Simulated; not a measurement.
# ZrCu (Pm-3m): equation of state with a fit in Python

Where is the equilibrium volume of ZrCu (Pm-3m), and how stiff is it? The task is an equation of state with a fit, for ZrCu (Pm-3m).

All numbers are computed with the Python package of the program. Level of theory: DFT LDA, plane waves, PAW.

### 1 The structure

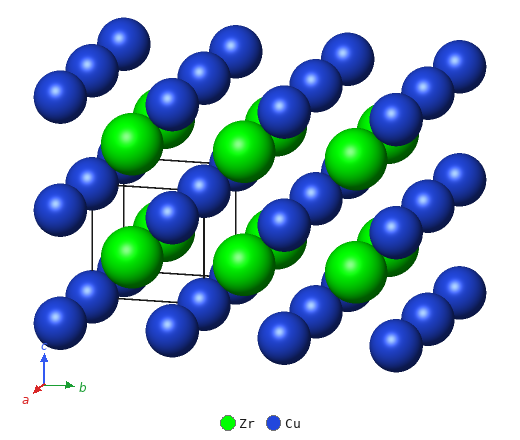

The starting structure, viewed slightly off an axis; zirconium green, copper blue. 2×3×2 cells are drawn. Atoms on cell faces are repeated.

The script holds or builds the structure itself.

### 2 The code

Contents of eos_zrcu.py:

```python
"""Bulk modulus of ZrCu from an E(V) curve."""

import dft as az
from ase.eos import EquationOfState
from ase.units import GPa
import numpy as np

vectors0 = np.array([
    [3.25266, 0.0, 0.0],
    [0.0, 3.25266, 0.0],
    [0.0, 0.0, 3.25266],
])
sites = [
    ("Zr", [0.5, 0.5, 0.5]),
    ("Cu", [0.0, 0.0, 0.0]),
]


def build(cell):
    crystal = az.Crystal(lattice=az.Lattice.of(cell))
    for symbol, position in sites:
        crystal = crystal.atom(symbol, position)
    return crystal

# scale the volume, keep shape and fractions
volumes, energies = [], []
for scale in np.linspace(0.88, 1.12, 7):
    cell = vectors0 * scale ** (1 / 3)
    setup = build(cell).calculation()
    setup = setup.functional("lda")
    setup = setup.basis(31 * az.Ry)
    setup = setup.occupations(az.OccupationsMethod.COLD, width=0.15)
    setup = setup.pseudopotentials("paw")
    setup = setup.kpoints(10, 10, 10)
    rep = setup.run().report
    volumes.append(abs(np.linalg.det(cell)) / len(sites))
    energies.append(rep["free_energy_ev"] / len(sites))
    print(f"V = {volumes[-1]:8.4f} A^3/atom  F = {energies[-1]:.5f} eV/atom")

eos = EquationOfState(volumes, energies, eos="sj")
v0, e0, bulk = eos.fit()
print(f"V0 = {v0:.4f} A^3/atom, E0 = {e0:.5f} eV/atom, B = {bulk / GPa:.1f} GPa")
eos.plot("eos.png")
```

### 3 The calls as engine input

The engine receives this input (first run):

```yaml
crystal:
  lattice:
    - [3.116971942454767, 0.0, 0.0]
    - [0.0, 3.116971942454767, 0.0]
    - [0.0, 0.0, 3.116971942454767]
  atoms:
    - { symbol: Zr, position: [0.5, 0.5, 0.5] }
    - { symbol: Cu, position: [0.0, 0.0, 0.0] }
basis:
  ecutwfc: 421.77648681281397
kpoints:
  mp_grid:
    grid: [10, 10, 10]
hamiltonian:
  xc: lda
  pseudopotentials:
    kind: paw
scf:
  occupations:
    method: cold
    width: 0.15
```

### 4 Running it

Command:

```
python eos_zrcu.py
```

Log:

```text
V =  15.1415 A^3/atom  F = -5316.67314 eV/atom
V =  15.8297 A^3/atom  F = -5316.70645 eV/atom
V =  16.5180 A^3/atom  F = -5316.71010 eV/atom
V =  17.2062 A^3/atom  F = -5316.68995 eV/atom
V =  17.8945 A^3/atom  F = -5316.65067 eV/atom
V =  18.5827 A^3/atom  F = -5316.59608 eV/atom
V =  19.2710 A^3/atom  F = -5316.52928 eV/atom
V0 = 16.2636 A^3/atom, E0 = -5316.71182 eV/atom, B = 141.5 GPa
```

Wall time 7.4 s (1 thread of Intel Xeon 6975P-C (Granite Rapids), shared host); peak memory 0.42 GiB.

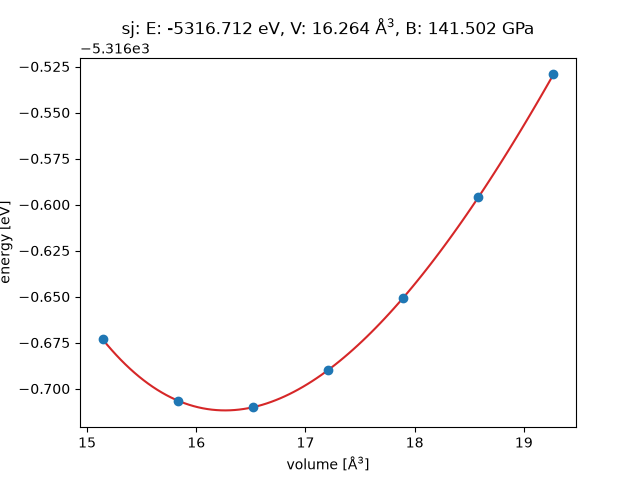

eos.png, as the script drew it.

### 5 Inputs of later runs

The engine's inputs for some of the other runs:

Run 2, against run 1:

```diff
@@ -3,3 +3,3 @@
-    - [3.116971942454767, 0.0, 0.0]
-    - [0.0, 3.116971942454767, 0.0]
-    - [0.0, 0.0, 3.116971942454767]
+    - [3.163500771489024, 0.0, 0.0]
+    - [0.0, 3.163500771489024, 0.0]
+    - [0.0, 0.0, 3.163500771489024]
```

Run 3, against run 1:

```diff
@@ -3,3 +3,3 @@
-    - [3.116971942454767, 0.0, 0.0]
-    - [0.0, 3.116971942454767, 0.0]
-    - [0.0, 0.0, 3.116971942454767]
+    - [3.208699746276699, 0.0, 0.0]
+    - [0.0, 3.208699746276699, 0.0]
+    - [0.0, 0.0, 3.208699746276699]
```

Run 4, against run 1:

```diff
@@ -3,3 +3,3 @@
-    - [3.116971942454767, 0.0, 0.0]
-    - [0.0, 3.116971942454767, 0.0]
-    - [0.0, 0.0, 3.116971942454767]
+    - [3.25266, 0.0, 0.0]
+    - [0.0, 3.25266, 0.0]
+    - [0.0, 0.0, 3.25266]
```

### 6 Run by run

The 7 runs, in the order started:

| run | volume (Å³/atom) | energy from run 3 (meV/atom) | SCF cycles | CPU time (s) |
| --- | --- | --- | --- | --- |
| 1 | 15.141 | 36.97 | 6 | 0.84 |
| 2 | 15.830 | 3.65 | 6 | 0.77 |
| 3 | 16.518 | 0.00 | 6 | 0.81 |
| 4 | 17.206 | 20.16 | 6 | 0.75 |
| 5 | 17.894 | 59.43 | 6 | 0.79 |
| 6 | 18.583 | 114.03 | 6 | 0.72 |
| 7 | 19.271 | 180.83 | 6 | 0.75 |

Energies are free energies F = E - TS of the smeared occupations. 

### 7 What came out

```
                      quantity            value
                 runs compared                7
               range of energy  180.83 meV/atom
lowest point, volume (Å³/atom)           16.518
      equilibrium volume (fit)    16.26 Å³/atom
            bulk modulus (fit)          141 GPa
```

A third-order Birch-Murnaghan fit through the 7 points (the script's own form differs a little) has its minimum at 16.26 Å³ an atom, 5.5 % below the typed cell, with a bulk modulus of 141 GPa and dB/dP = 4.2. From that minimum the energy rises by 38.7 meV an atom on the compressed side and 182.5 meV on the expanded side. No spin polarisation was allowed. The structure comes from a database of computed cells and needn't be a stable or known phase.
